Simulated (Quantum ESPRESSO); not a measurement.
## MgO (Periclase): heat capacity C_V against temperature, fitted and tested on a withheld row

The database entry behind the starting cell differs from later determinations by our own check (about 0.1 % long), so it need not match the best structure at ambient conditions.

System: MgO (Periclase), 1 Mg and 1 O in the cell, space group Fm-3m. Cell as run: a = 2.942, b = 2.942, c = 2.942 Å, angles 60.0, 60.0, 60.0°, 2 atoms. From the study “MgO (Periclase): phonons by linear response”.

Method: DFT LDA, scalar-relativistic, plane waves, PseudoDojo norm-conserving pseudopotentials (Quantum ESPRESSO 7.5). Settings shared by all rows: cutoff 84 Ry, 12×12×12 k-mesh, fixed occupations, 4×4×4 q-mesh, acoustic sum rule “simple”, DOS mesh 19×19×19. These are harmonic frequencies at zero temperature: anharmonic shifts and linewidths and thermal expansion are left out.

Harmonic thermodynamic functions per atom, summed over the density of states scaled to three modes an atom; melting is ignored.

Computed values, one withheld:

| temperature (K) | heat capacity C_V (J/mol-atom/K) |
| --- | --- |
| 0 | 0.00 |
| 50 | 0.40 |
| 100 | 3.81 |
| 200 | 13.13 |
| 300 | 18.27 |
| 400 | 20.81 |
| 500 | 22.17 |
| 600 | 22.96 |
| 700 | ? |
| 800 | 23.80 |
| 900 | 24.03 |
| 1000 | 24.20 |

**Question.** What heat capacity C_V should the row at temperature = 700 K hold? Fit a suitable law to the other rows.

**Law.** At high temperature the harmonic heat capacity approaches 3R as C_V = 3R (1 − Θ²/20T²), a straight line in 1/T², with Θ the second-moment Debye temperature. Only rows above 0.85 × 3R are used. In symbols, C_V = c0 + c1 (10⁴/T²), with heat capacity C_V in J/mol-atom/K.

**Fit.** Least squares on 5 rows: the means are 0.0211498 for 10⁴/T² and 23.432 for the value; the sums about the means are Sxx = 6.3161e-4 and Sxy = -0.0427783. So c1 = Sxy/Sxx = -67.7288 and c0 = 23.432 − c1 × 0.0211498 = 24.8645.

| temperature (K) | 10⁴/T² | computed | fit | computed − fit |
| --- | --- | --- | --- | --- |
| 500 | 0.04 | 22.17 | 22.155 | 0.015 |
| 600 | 0.027778 | 22.96 | 22.983 | -0.023 |
| 800 | 0.015625 | 23.80 | 23.806 | -0.006 |
| 900 | 0.012346 | 24.03 | 24.028 | 0.002 |
| 1000 | 0.01 | 24.20 | 24.187 | 0.013 |

The intercept, 24.86, stands against 3R = 24.94 J/(mol K). From the slope, Θ = √(−20 × 10⁴ c1 / c0) = 738 K. The 1/T⁴ term that the line leaves out flattens the slope, so this Θ is somewhat low.

**Prediction.** At temperature = 700 K, 10⁴/T² = 0.020408, so the law predicts 23.482 J/mol-atom/K. The computed value is 23.46 J/mol-atom/K, 0.022 below the prediction (0.1 % of it). The row lies between fitted rows, so this is an interpolation. The miss is 1.6 times the rms residual of the fit, 0.014.

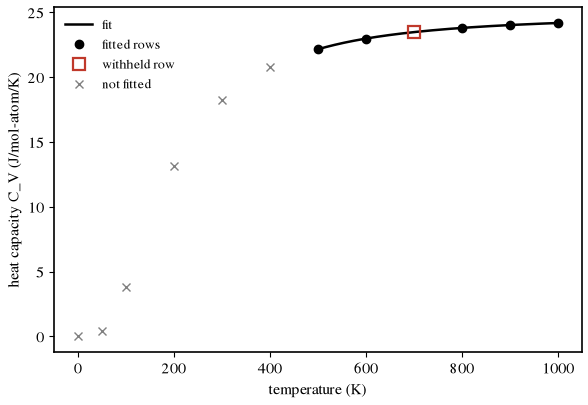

The rows, the fitted law and the withheld row.

Wall times in the study that this comes from, which may hold more runs than are used here (LDA, MgO, 2 atoms, k-mesh 12×12×12, cutoff 84 Ry), on shared hosts:

| program | run | q-mesh | hardware | wall time |
| --- | --- | --- | --- | --- |
| Quantum ESPRESSO's pw.x | SCF | – | 4 MPI ranks of Arm Neoverse V1 | 7.3 s |
| Quantum ESPRESSO's ph.x | phonons by linear response | 4×4×4 | 4 MPI ranks of Arm Neoverse V1 | 61 min |
| Quantum ESPRESSO's matdyn.x | phonon density of states | 4×4×4 | 1 thread of Arm Neoverse V1 | 12 s |

Each time is that of one step. Some steps read the files of earlier runs, which need not all be listed here.

[Hosts, paths, dates, database ids (printed as entryN), source tags and the programs' standing remarks are cut or masked in the printed files.]
